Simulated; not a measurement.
# V_F in LiF (Fm-3m), charge +1, part 2 of 2

How does the lattice of LiF (Fm-3m) respond to V_F at charge +1, and which states lie at the filling edge? The model is a cell of 54 host atoms with 1 F taken out.

Plane-wave PAW DFT, PBEsol and r2SCAN; relaxation and single points of a defect supercell at fixed charge in a uniform background.

So far: Set-up; Relaxing the atoms, PBEsol.

## (3) Single point

Level of this step: plane-wave PAW DFT, PBEsol; single point of a charged defect supercell on the structure relaxed with PBEsol; PAW set soft_1.

The relaxed structure is kept and the sampling changed to a 2×2×2 shifted mesh. This run also reports how far each state near the gap is spread.

The sampling is now a 2×2×2 shifted mesh.

File qp1.point/input.yaml:

```yaml
crystal:
  checkpoint: "../qp1.relax.run"
  host: checkpoint
total_charge: 1
basis:
  ecutwfc: 420
  xc_grid: 2
hamiltonian:
  xc: pbesol
  pseudopotentials: { kind: paw, paw: { folder: soft_1 }, xc_functional: pbe }
kpoints:
  mp_grid: { grid: [2, 2, 2], shift: [0.5, 0.5, 0.5] }
scf:
  occupations: { method: fermi_dirac, width: 0.01 }
  max_iter: 80
output:
  forces: true
  eigenvalues: true
  charged_corrections:
    epsilon: 2.09
    static_epsilon: 9.46
    defect_position: [0.5, 0.5, 0.5]
  eigenstates: { localisation: true }
  populations: true
  band_densities: [{ bands: [v1, v1] }, { bands: [c1, c1] }]
  write_density: true
  write_potential: true
  volumetric_format: npy
checkpoint:
  read: "../qp1.relax.run"
  write: "../qp1.point.run"
  compress: false
  write_wavefunctions: false
  write_every: 100000
```

Command:

```console
> dft run input.yaml --threads 4 --pin off --max-ram 7536MiB --backend cpu --events-out ev --progress --plain --runs-dir out
```

Numbers of over 12 decimals in the logs are rounded to 6 here.

What it wrote:

```text
[...]
crystal.checkpoint: the structure is that of <dir>, a `relax` run, at its step 4: its result, under pbesol at a charge of 1 e; 53 atoms read, 0 with a starting moment; crystal.structure_sha256 for this input is
[...]
Crystal: 53 atoms, lattice volume = 434.138 Å³
Basis set: ecut = 420 eV, 8441 PW (Γ), exchange–correlation on 120×120×120 points (8 copies of the dense FFT grid, shifted against one another)
Bands: 184, of which v1, the nominal top of the filled ones, is band 131 counted from 1 (130 counted from 0)
Symmetry: 1 space group operations
[...]
k-points: 4 of 8 (time reversal used)
[...]
Stability of the state it starts from, as read at its close in the unpolarized treatment: not read negative (Ritz values of 1 − χ₀K, real part plus size of imaginary part, from 1.0 to 1.2, by its mixing steps under no symmetry)
[...]
iter 1 solved again at ethr=8.17e-7 eV; its pass at ethr=3.10e-3 eV (dr2=2.14e-3 eV) is discarded
[...]
SCF iter   6: F=-26379.653954 eV  HF=-26379.653954 eV  |F-HF|=7.06e-8  |Δ(HF+E_count)|=   6.05e-8  Δρ=3.22e-6  dr2=4.83e-8  ethr=3.82e-11  ⟨swp⟩=6.0  Hψ=4065  notcnv=0
SCF 1 converged in 6 iterations: F = -26379.653954 eV  dr2 = 4.83e-8
[...]
SCF converged after 6 iterations
Free energy (F): -26379.653954 eV
[...]
Internal energy: -26379.653954 eV  (E = F + TS)
E sigma→0 (E₀):  -26379.653954 eV
Fermi energy:    4.488823 eV
[...]
--- Forces (eV/Å), atoms counted from 1 ---
  atom   1  Li     0.00036436    -0.00018472    -0.00048528
  atom   2  F      0.00019457     0.00019171     0.00070111
  [... 7 atoms left out ...]
  atom  10  F      0.00000981    -0.00334423    -0.00275933
  [... 5 atoms left out ...]
  atom  16  F      0.00141668    -0.00171524     0.00013375
  [... 9 atoms left out ...]
  atom  26  F     -0.00357018    -0.00314363     0.00051233
  [... 1 atom left out ...]
  atom  28  Li     0.00136497     0.00033426     0.00681886
  [... 2 atoms left out ...]
  atom  31  F     -0.00004746    -0.00201628     0.00170303
  atom  32  Li    -0.00021307     0.00672736     0.00112998
  [... 1 atom left out ...]
  atom  34  Li    -0.00712224     0.00026492    -0.00059376
  [... 9 atoms left out ...]
  atom  44  Li     0.00635794    -0.00039527     0.00122773
  [... 1 atom left out ...]
  atom  46  Li     0.00074855    -0.00631359    -0.00002211
  [... 3 atoms left out ...]
  atom  50  Li    -0.00023788    -0.00044849    -0.00743042
  [... 3 atoms left out ...]
  max |Σ_I F_I| component: 6.01e-6 eV/Å
--- Charged-cell corrections in eV (Makov–Payne, q = +1.000 e, ε = 2.090 of the electrons, 9.460 with the ions) ---
[...]
E_corr1          = +1.314032  (monopole, q²α_M/2εL)
  F Makov-Payne    = n/a  (the rows are of the electrons' constant alone; dft place-levels tells what screens the charge)
[...]
--- Band table (eV) ---
[...]
[... further k-points left out ...]
--- Löwdin populations: 53 sites ---
  site symbol       q [e]
     0     Li      2.2160
     1      F      7.7156
  [... 7 atoms left out ...]
     9      F      7.7141
  [... 5 atoms left out ...]
    15      F      7.7141
  [... 9 atoms left out ...]
    25      F      7.7141
  [... 1 atom left out ...]
    27     Li      2.2072
  [... 2 atoms left out ...]
    30      F      7.7141
    31     Li      2.2072
  [... 1 atom left out ...]
    33     Li      2.2072
  [... 9 atoms left out ...]
    43     Li      2.2072
  [... 1 atom left out ...]
    45     Li      2.2072
  [... 3 atoms left out ...]
    49     Li      2.2072
  [... 3 atoms left out ...]
  spilling = 0.005913 (of n_electrons = 262.000000)
--- Band densities, each state counted as filled ---
  window                                       electrons  max residual (eV)  cut levels
  bands: [v1, v1]                               2.000000            4.7e-10           1
  bands: [c1, c1]                               2.000000             5.0e-4           0
```

Elapsed: 31 s, on 4 threads of Arm Neoverse V1, shared host; peak memory 1.7 GiB; 2 min of CPU time.

In the SCF lines HF is the Harris–Foulkes energy and dr2 the Hartree energy of the density residual, in eV; the loop may stop once dr2 is under the threshold and the program's other checks hold. Hψ counts applications of the Hamiltonian.

Under PBEsol at a 2×2×2 shifted mesh the largest force component on this structure is 0.01 eV/Å.

From eigenstates.tsv, first k-point; energies on the run's zero. The participation number counts the atoms that a state is spread over, of 53; bands count from 0.

```
spin  band  energy (eV)  occupation  participation  largest share on  share
both   125        0.717        2.00           19.0               F35   0.09
both   126        0.717        2.00           19.1               F47   0.09
both   127        0.728        2.00           24.6               F29   0.06
both   128        0.728        2.00           24.6               F45   0.06
both   129        0.816        2.00           25.4               F51   0.06
both   130        0.816        2.00           25.4               F47   0.06
both   131        8.147        0.00           13.2              Li28   0.11
both   132       10.503        0.00           49.9              Li11   0.03
both   133       11.166        0.00           50.5                F2   0.03
both   134       11.557        0.00           47.0               F26   0.03
both   135       11.557        0.00           47.0               F33   0.03
```

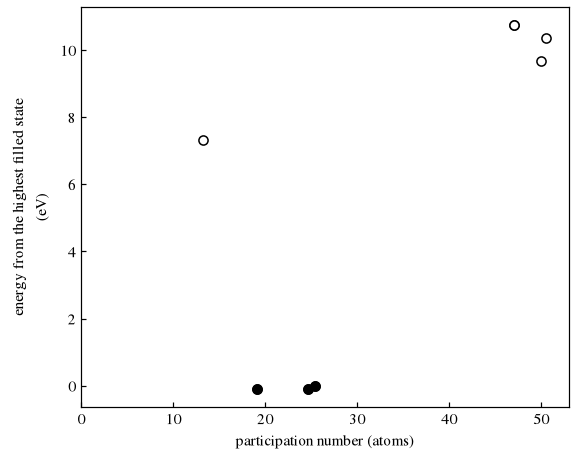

States next to the filling edge at the first k-point: energy against spread. Filled marks are occupied, open marks empty.

Under PBEsol at the first k-point of a 2×2×2 shifted mesh, the highest filled state is spread over 25 of 53 atoms, and the lowest empty one, 7.33 eV above it, is spread over 13 of 53 atoms.

Valence electrons by atom (Löwdin), nearest atoms first, with the excess over far atoms of the same element, which can also hold differences between inequivalent host sites (the log counts sites from 0):

```
atom  distance from the centre (Å)  electrons  excess
Li32                          2.20      2.207  -0.010
Li44                          2.20      2.207  -0.010
Li50                          2.20      2.207  -0.010
Li34                          2.20      2.207  -0.010
Li28                          2.21      2.207  -0.010
Li46                          2.21      2.207  -0.010
 F26                          2.77      7.714  -0.004
 F31                          2.77      7.714  -0.004
```

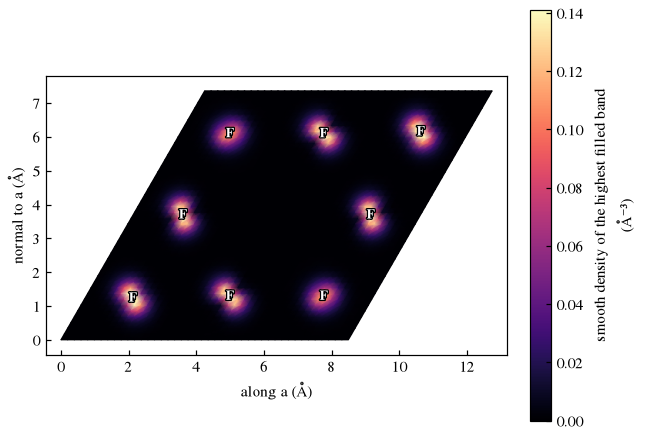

Smooth density of the highest filled band in the ac plane at fractional y = 0.500, through the centre, with atoms of F within 0.45 Å of it.

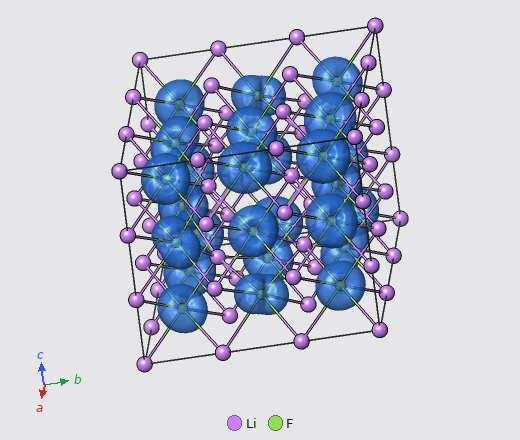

Surface of smooth density of the highest filled band = 0.015 Å⁻³, which holds about 70 % of the integral of its size. Bonds to atoms that aren't drawn are left out.

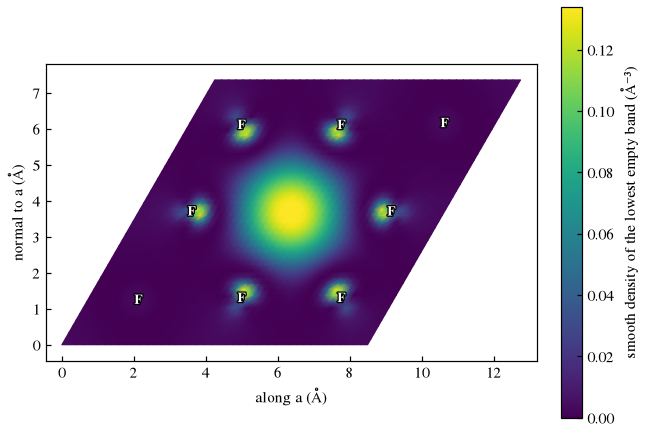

Smooth density of the lowest empty band in the ac plane at fractional y = 0.500, through the centre, with atoms of F within 0.45 Å of it.

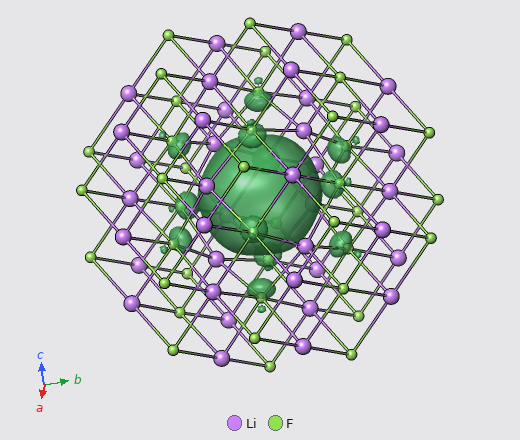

Surface of smooth density of the lowest empty band = 0.029 Å⁻³, which holds about 70 % of the integral of its size. Atoms within 5.5 Å of the centre are drawn.

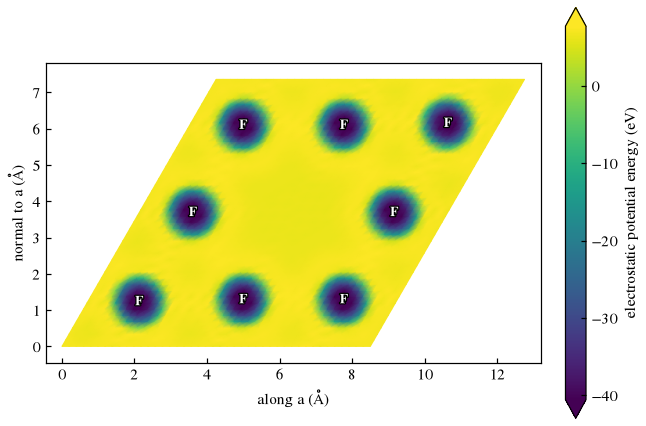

Electrostatic potential energy in the ac plane at fractional y = 0.500, through the centre, with atoms of F within 0.45 Å of it. With pseudopotentials it is smooth inside the atoms' cores, unlike the true potential.

## (4) Single point, r2SCAN

r2SCAN on the same structure is run to see how far the result rests on the functional, though not on the errors that semilocal functionals share; the sampling changes too, to one point at (¼, ¼, ¼), so differences hold both changes.

The sampling is now one point at (¼, ¼, ¼).

File qp1.r2scan/input.yaml:

```yaml
crystal:
  checkpoint: "../qp1.relax.run"
  host: checkpoint
total_charge: 1
basis:
  ecutwfc: 500
  xc_grid: 2
hamiltonian:
  xc: r2scan
  pseudopotentials: { kind: paw, paw: { folder: soft_1 } }
kpoints:
  mp_grid: { grid: [1, 1, 1], shift: [0.25, 0.25, 0.25] }
scf:
  occupations: { method: fermi_dirac, width: 0.01 }
  max_iter: 80
output:
  forces: true
  eigenvalues: true
  charged_corrections:
    epsilon: 2.09
    static_epsilon: 9.46
    defect_position: [0.5, 0.5, 0.5]
checkpoint:
  write: "../qp1.r2scan.run"
  compress: false
  write_wavefunctions: false
  write_every: 100000
```

What it wrote:

```text
[...]
Crystal: 53 atoms, lattice volume = 434.138 Å³
Basis set: ecut = 500 eV, 11017 PW (Γ), exchange–correlation on 128×128×128 points (8 copies of the dense FFT grid, shifted against one another)
Bands: 184, of which v1, the nominal top of the filled ones, is band 131 counted from 1 (130 counted from 0)
Symmetry: 1 space group operations
[...]
k-points: 1
[...]
SCF iter   1: F=—  HF=-26677.266872 eV  |F-HF|=—  |Δ(HF+E_count)|=         —  Δρ=6.30e-2  dr2=9.17e0  dr2_τ=7.36e-1  ethr=3.10e-3  ⟨swp⟩=6.0  Hψ=805  notcnv=0  defer=17
[...]
SCF iter   3: F=—  HF=-26687.536218 eV  |F-HF|=—  |Δ(HF+E_count)|=    2.89e0  Δρ=3.76e-3  dr2=5.34e-2  dr2_τ=2.60e-3  ethr=1.21e-3  ⟨swp⟩=3.0  Hψ=289  notcnv=0  defer=12
[...]
atom   1  Li     0.00031700    -0.00041551    -0.00045481
  atom   2  F      0.00231547     0.00265504     0.00248561
  [... 7 atoms left out ...]
  atom  10  F     -0.00014165    -0.00836486    -0.00858614
  [... 5 atoms left out ...]
  atom  16  F      0.01003995    -0.00951904    -0.00001756
  [... 9 atoms left out ...]
  atom  26  F     -0.00904781    -0.00815229     0.00011436
  [... 1 atom left out ...]
  atom  28  Li    -0.00016386    -0.00160810    -0.00273062
  [... 2 atoms left out ...]
  atom  31  F      0.00007877    -0.00981410     0.00997076
  atom  32  Li    -0.00185294    -0.00210850    -0.00006791
  [... 1 atom left out ...]
  atom  34  Li     0.00240954     0.00120302     0.00098877
  [... 9 atoms left out ...]
  atom  44  Li    -0.00289136    -0.00237271     0.00003752
  [... 1 atom left out ...]
  atom  46  Li     0.00206299     0.00348285     0.00158319
  [... 3 atoms left out ...]
  atom  50  Li     0.00103433     0.00045092     0.00179289
  [... 3 atoms left out ...]
  max |Σ_I F_I| component: 1.53e-2 eV/Å
[...]
E_corr1          = +1.314032  (monopole, q²α_M/2εL)
[...]
--- Band table (eV) ---
[...]
[key lines of the parts left out:]
SCF converged after 9 iterations
Free energy (F): -26687.551637 eV
Fermi energy:    4.245313 eV
```

Wall time 12 s (4 threads); peak memory 0.98 GiB; 44 s of CPU time.

Under r2SCAN at one point at (¼, ¼, ¼) the largest force component on this structure is 0.01 eV/Å. Filled and empty levels lie 7.90 eV apart, against 7.33 eV under PBEsol at the same k-points.

From the caveats of place-levels on the PBEsol run of this state at a 2×2×2 shifted mesh, each cut to its opening words:

- charge +1: its alignment with the host at atomic sites is doubtful: the cell is too small to show whether the defect's potential has decayed: take a larger one

## (5) Summary of results

| Quantity | Value |
| --- | --- |
| charge | +1 |
| total moment | none, the run has no spin polarisation |
| energy gained in the first finished relaxation of this state as set up | 1.48 eV, from the randomly displaced start |
| largest displacement from the ideal sites (PBEsol) | 0.20 Å |
| atoms nearest to the centre (PBEsol) | Li 2.20, Li 2.20, Li 2.20, Li 2.20, Li 2.21, Li 2.21 Å |
| correction by place-levels, image charge and alignment (PBEsol) | 0.11 eV |
| highest filled state at the first k-point | spread over 25 of 53 atoms |
| lowest empty state at the first k-point | 7.33 eV above it, spread over 13 of 53 atoms |

In words: At charge +1 the cell relaxes by 1.48 eV from its start (a figure that depends in part on that start) in its first finished relaxation; after the last one (PBEsol) atoms stand up to 0.20 Å from the ideal sites; at the first k-point the highest filled state is spread over 25 of 53 atoms and the lowest empty one lies 7.33 eV above it. place-levels (PBEsol) holds charge +1 at 0 μB, and puts (+1/0) at 6.04 eV above the valence top, with a gap of 9.06 eV. The energy fell by 1.478 eV from the randomly displaced start; against the sites as typed, Li50 ends farthest off, by 0.20 Å, once the mean shift is taken out. Against a neutral run at the same places, place-levels reads the difference in charge as narrow (0.68 Å where it is widest against the cell, wide from 1.20 Å); the carrier so read can be that of either run. Keep in mind: the images are only 8.5 Å apart; PBEsol makes the gap too small and tends to spread out bound carriers.

[Logs are printed without paths, hosts, clocks, repeated set-up lines and the standing remarks that a program may print on its own settings, such as how far it seeks lower states.]

[Hosts, paths, dates, database ids (printed as entryN), source tags and the programs' standing remarks are cut or masked in the printed files.]

[A defect's name tells the site on which it was built; relaxed atoms can leave that site.]

[For some hosts the program warned that the k-mesh of the response run may be too coarse for force constants and the static dielectric constant; such warnings are not shown here.]
